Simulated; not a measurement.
# How far exchange reaches in MnO

Manganosite (MnO), cubic, space group Fm3̄m (No. 225), with a = 4.446 Å. The couplings belong to the antiferromagnetic state, computed with PBEsol+U (a plane-wave cutoff of 420 eV and 10 × 10 × 5 k-points for the magnetic cell of 4 atoms), with U = 4 eV on Mn d; the moments are 4.23 μB on Mn, counted near the atoms alone. They come from small turns of the moments, whose directions were held while everything else could respond. J is defined by E = −Σ J(ij) e(i)·e(j), with unit vectors along the moments and each pair counted twice, so positive values favour parallel moments.

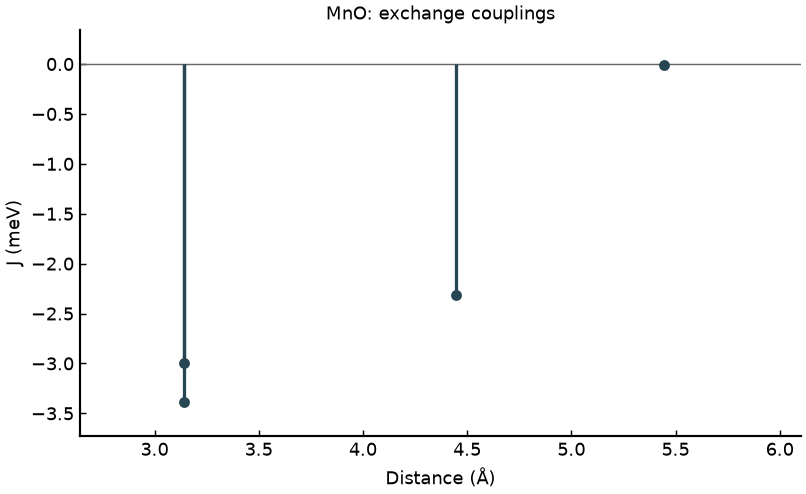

The strongest couplings join Mn–Mn pairs 3.14 Å apart (12 neighbours); they aren't all alike and run from −3.38 to −3.00 meV. The next strongest, −2.32 meV at 4.45 Å, favours antiparallel moments. No pair farther apart than 4.45 Å has more than a tenth of the largest coupling (pairs were taken out to 10.0 Å). Not all pairs are satisfied: 36 % of the summed |J| works against the order that the crystal takes in this run. As a check, the couplings were set against total energies of other collinear orders: the costlier of the two lies 69.9 meV a magnetic atom above this state in self-consistent runs, and 69.7 meV by the couplings. The measured Néel temperature is about 118 K (arXiv:1410.6377).

Run times and hardware (PBEsol+U, spin-polarised, MnO, cutoff 420 eV), all on 4 threads of Intel Xeon 6975P-C (Granite Rapids), shared host:

| run | atoms | k-mesh | wall time |
| --- | --- | --- | --- |
| SCF | 2 | 10×10×10 | 1.6 s |
| SCF | 4 | 10×5×10 | 1.1 s |
| SCF, exchange couplings and bands, from a saved state | 4 | 10×10×5 | 56 s |

Each time is that of one step. Some steps read the files of earlier runs, which need not all be listed here.
